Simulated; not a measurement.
# Phonon branches of ThSb

ThSb (space group Fm3̄m, No. 225), with a = 6.318 Å. The phonons were computed with PBEsol by linear response on a 4 × 4 × 4 mesh of wavevectors (a plane-wave cutoff of 420 eV and 12 × 12 × 12 k-points). The density of states is smoothed a little.

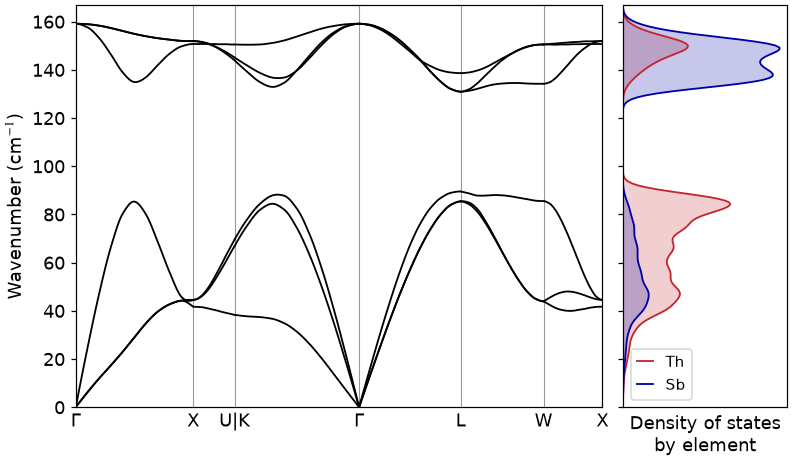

**What is the highest frequency on the path, in cm⁻¹ and in THz?** 159 cm⁻¹, which is 4.77 THz.

**What is the widest gap in the spectrum on these lines?** It runs from 89.5 to 131 cm⁻¹, with three branches below it.

**How many atoms does the primitive cell hold, judging by the number of branches?** Two: there are 6 branches, three for each atom.

**What do the slopes of the acoustic branches at Γ tell?** The slopes of the acoustic branches next to Γ give speeds of sound towards X of 1.2 km/s for the two transverse waves and 4.7 km/s for the longitudinal one.

Under the gap Th carries about 80 % of the kinetic energy, over it Sb carries about 80 %.

Run time: 4.9 min on 8 threads of Arm Neoverse V1, shared host (DFPT phonons, PBEsol, ThSb, 2 atoms, k-mesh 12×12×12, cutoff 420 eV, q-mesh 4×4×4).
